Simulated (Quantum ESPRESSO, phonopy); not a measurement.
# ZrO2: highest at Gamma without the LO-TO term against volume, fitted and tested on a withheld row

The database entry behind the starting cell differs from later determinations by our own check (about 0.5 % short), so it need not match the best structure at ambient conditions.

System: ZrO2, 1 Zr and 2 O in the cell, space group Fm-3m. From the study “ZrO2 (Fm-3m): phonons against volume”.

Method: DFT LDA, scalar-relativistic, plane waves, GBRV ultrasoft pseudopotentials (Quantum ESPRESSO 7.5). Settings shared by all rows: cutoff 45 Ry. Imaginary modes appear at V/V0 = 0.97, 0.985, 1, 1.015, 1.03 and 1.05, so too few stable volumes remain for a free-energy fit. The printed pressures lie 0.14 GPa below −dE/dV of the same runs on average, in a series that spans 21 GPa: energy and stress disagree, as they do when the basis is incomplete, so the pressures are not converged. The supercell is small, so only a few wavevectors are exact.

Results; the value marked ? is withheld:

| volume (Å³/atom) | highest at Gamma without the LO-TO term (cm⁻¹) |
| --- | --- |
| 10.276 | 609.35 |
| 10.435 | 595.47 |
| 10.594 | 581.96 |
| 10.753 | 568.83 |
| 10.912 | 556.07 |
| 11.124 | ? |

Q: Fit the rows given and predict the highest at Gamma without the LO-TO term at volume = 11.124 Å³/atom.

**Law.** A mode with a constant Grüneisen parameter γ obeys ln ω = const − γ ln V, a straight line in u = ln(V/10.753). In symbols, ln ω = c0 + c1 u, with highest at Gamma without the LO-TO term in cm⁻¹.

**Fit.** Least squares on 5 rows: the means are -0.0151224 for u and 6.36654 for ln ω; the sums about the means are Sxx = 0.00225387 and Sxy = -0.0034349. So c1 = Sxy/Sxx = -1.524 and c0 = 6.36654 − c1 × (-0.0151224) = 6.34349.

| volume (Å³/atom) | u | ln ω | computed | fit | computed − fit |
| --- | --- | --- | --- | --- | --- |
| 10.276 | -0.045374 | 6.4124 | 609.35 | 609.501 | -0.151 |
| 10.435 | -0.030019 | 6.3894 | 595.47 | 595.403 | 0.067 |
| 10.594 | -0.014897 | 6.3664 | 581.96 | 581.839 | 0.121 |
| 10.753 | 0 | 6.3436 | 568.83 | 568.778 | 0.052 |
| 10.912 | 0.014678 | 6.3209 | 556.07 | 556.196 | -0.126 |

The slope gives γ = −c1 = 1.52: the frequency falls as the cell expands.

**Prediction.** At volume = 11.124 Å³/atom, u = 0.03392, the fit gives ln ω = 6.2918, so the law predicts 540.122 cm⁻¹. The computed value is 539.68 cm⁻¹, 0.442 below the prediction (0.1 % of it). The row lies beyond the fitted rows, so this is an extrapolation.

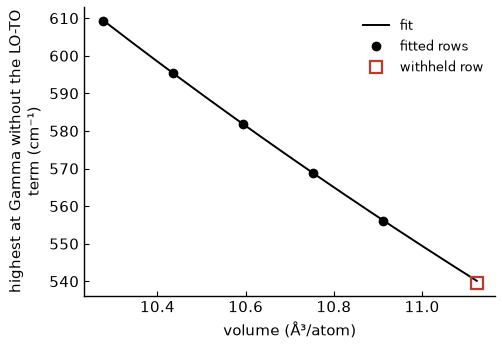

The rows, the fitted law and the withheld row.

Measured cost of this study's runs, whether or not they are used above (LDA, ZrO2, cutoff 45 Ry), on shared hosts:

| program | run | atoms | k-mesh | supercell | hardware | runs | wall time |
| --- | --- | --- | --- | --- | --- | --- | --- |
| Quantum ESPRESSO's pw.x | SCF | 3 | 6×6×6 | – | 8 MPI ranks of Intel Xeon at 2.70GHz | 1 | 2.6 s |
| Quantum ESPRESSO's pw.x | cell relaxation | 3 | 8×8×8 | – | 8 MPI ranks of Intel Xeon at 2.70GHz | 1 | 11 s |
| Quantum ESPRESSO's pw.x | SCF | 3 | 8×8×8 | – | 8 MPI ranks of Intel Xeon at 2.70GHz | 6 | 3.6 to 5.5 s each |
| Quantum ESPRESSO's ph.x | phonons by linear response | 3 | 8×8×8 | – | 8 MPI ranks of Intel Xeon at 2.70GHz | 6 | 49 to 56 s each |
| Quantum ESPRESSO's pw.x | SCF | 24 in the unit cell | 3×3×3 | 2×2×2 | 4 MPI ranks of Intel Xeon at 2.70GHz | 7 | 95 s to 2.6 min each |

Each time is that of one step. Some steps read the files of earlier runs, which need not all be listed here.

[Hosts, paths, dates, database ids (printed as entryN), source tags and the programs' standing remarks are cut or masked in the printed files.]

[A step with changed settings may run another functional than the one named; its input shows which.]
